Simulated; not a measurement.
**Zr2Cu(001) (I4/mmm bulk, 6 atomic planes (those closer than 0.6 Å count as one), 9 Å, Cu-terminated): images, spectra and barriers**

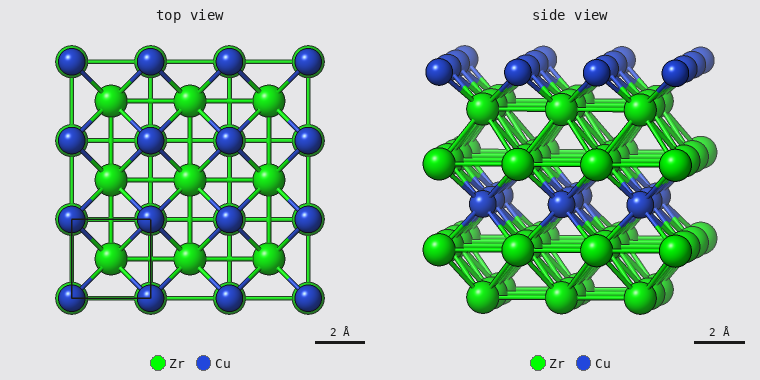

The relaxed structure from above and from the side.

These are results of DFT PBE, scalar-relativistic, plane waves, PAW, not measurements. Cutoff 420 eV, 18 × 18 k-points, Gaussian smearing 0.1 eV, dipole correction. The slab is a cut without reconstruction beyond its cell, at the source's lattice constants, with its lower half held fixed and the rest relaxed. No spin polarisation. The run couldn't confirm all of its levels under its output density. The run warns that the functional's potential is rough in the thin density of the vacuum, where the tip is; weak contrasts and barriers may feel it.

Model: Tersoff–Hamann, s-wave tip, no tip–sample forces. Bias windows are sharp sums over the levels of the k mesh.

Input file:

```yaml
crystal:
  lattice:
    - [3.2204, 0.0, 0.0]
    - [0.0, 3.2204, 0.0]
    - [0.0, 0.0, 27.3938879663]
  atoms:
    - { symbol: Zr, position: [0.5, 0.5, 0.3285404398] }
    - { symbol: Zr, position: [0.0, 0.0, 0.4020231099] }
    - { symbol: Cu, position: [0.5, 0.5, 0.46734104] }
    - { symbol: Zr, position: [0.0, 0.0, 0.5296741808] }
    - { symbol: Zr, position: [0.5, 0.5, 0.6084122758] }
    - { symbol: Cu, position: [0.0, 0.0, 0.6663944186] }
basis:
  ecutwfc: 420.0
  fft_grid_basis: typed
kpoints:
  mp_grid: { grid: [18, 18, 1] }
hamiltonian:
  xc: pbe
  pseudopotentials: { kind: paw }
scf:
  occupations: { method: gaussian, width: 0.1 }
output:
  forces: true
  eigenvalues: true
  band_densities:
    - { e_range: [-2.0, -1.0] }
    - { e_range: [-1.0, -0.5] }
    - { e_range: [-0.5, -0.25] }
    - { e_range: [-0.25, 0.0] }
    - { e_range: [0.0, 0.25] }
    - { e_range: [0.25, 0.5] }
    - { e_range: [0.5, 1.0] }
    - { e_range: [1.0, 1.5] }
  band_residual_tolerance: 1.0e-05
  write_potential: true
  elf: true
  write_density: true
  volumetric_format: npy
efield:
  axis: 3
  dipole_correction: true
  ramp_width: 0.04
checkpoint:
  read: start.run
  write: ck
  compress: false
  write_wavefunctions: false
  write_every: 100000
```

Run with:

```sh
dft run input.yaml --threads 1 --pin off --max-ram 2211MiB --backend cpu --events-out ev --progress --plain --runs-dir out
```

Cost without the relaxation before it: 5.9 min on 1 thread of Arm Neoverse N1 (shared host), peak memory 0.95 GiB.

### 1. One image

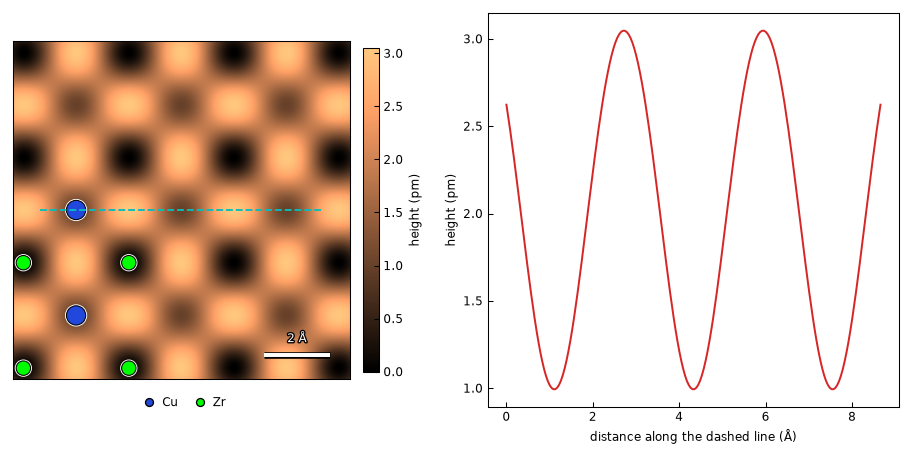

Constant-current image at a set point of 1.3 × 10⁻⁵ e/Å³ of this surface, sample bias −0.50 V. The atoms seen from above are drawn over one corner (deeper ones smaller). The right panel is the profile along the dashed line.

Q: What lies under the maxima and minima of this image?

A: The brightest spots lie over points 1.6 Å to the side of the top Cu atoms; the darkest points are over the sites above the Zr atoms 1.6 Å below the top plane. The corrugation is 3 pm at a mean tip height of 3.5 Å. So weak a contrast (3 pm) depends on the k-mesh and on the tip.

### 2. Approach curves

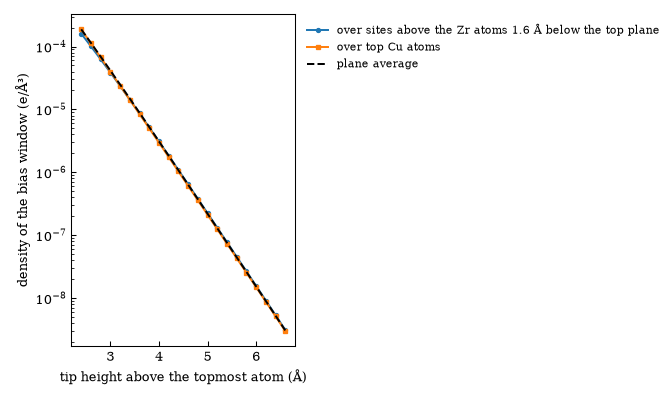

Approach curves over this surface at a sample bias of −0.25 V.

Q: Estimate the decay constant and the apparent barrier, and compare with the vacuum level, which the run puts 4.28 eV above zero bias.

A: Near 4 Å the plane average falls as exp(−2.63 z/Å), a factor of 14 per ångström, which gives an apparent barrier of 6.6 eV (0.952 eV Å² times the slope squared). The apparent barrier is well above 4.28 eV. The value exceeds even the 4.53 eV between the vacuum level and the deepest states of the window, so their depth alone doesn't explain it. States away from the zone centre decay faster, since their momentum along the surface adds to the barrier, and that may account for the rest.

### 3. Barrier map

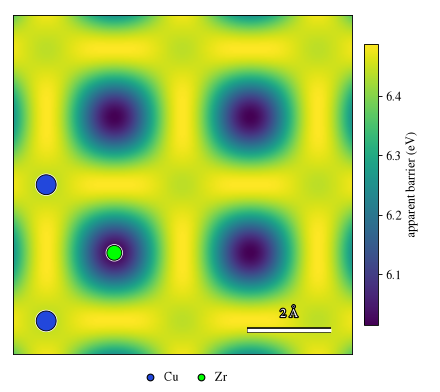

Map of the apparent barrier height, 0.952 eV Å² × (d ln I/dz)², 3.4 Å above this surface at −0.25 V; lighter colours are higher.

Q: Where is the apparent barrier highest and lowest, and over what range?

A: It is highest, 6.5 eV, over points 1.4 Å to the side of the top Cu atoms, and lowest, 6.0 eV, over the sites above the Zr atoms 1.6 Å below the top plane. The vacuum level lies 4.28 eV above zero bias. Even the lowest value lies above that distance.

### 4. Bias series

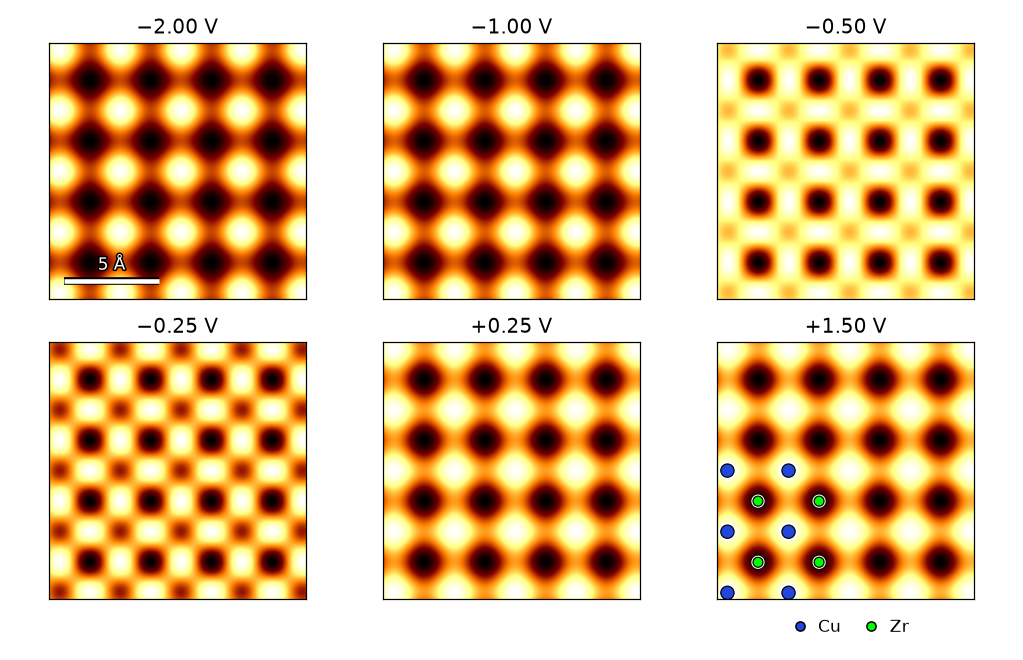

Constant-height images of this surface at 6 sample biases, each on its own colour scale; the last has the atoms seen from above drawn over one corner (deeper ones smaller).

Q: How do the images change with bias?

A:
```
   bias  height (Å)  bright/dark                                brightest over
−2.00 V         3.0          1.6                                  top Cu atoms
−1.00 V         3.0          1.6                                  top Cu atoms
−0.50 V         3.0          1.1  points 1.6 Å to the side of the top Cu atoms
−0.25 V         3.0          1.1  points 1.6 Å to the side of the top Cu atoms
+0.25 V         3.0          1.2                                  top Cu atoms
+1.50 V         3.0          1.1                                  top Cu atoms
```

The slab has states at the Fermi level, so this model gives a current down to small biases. Its work function (top face) is 4.28 eV.

The weakest contrasts here depend on the k mesh and on the tip.
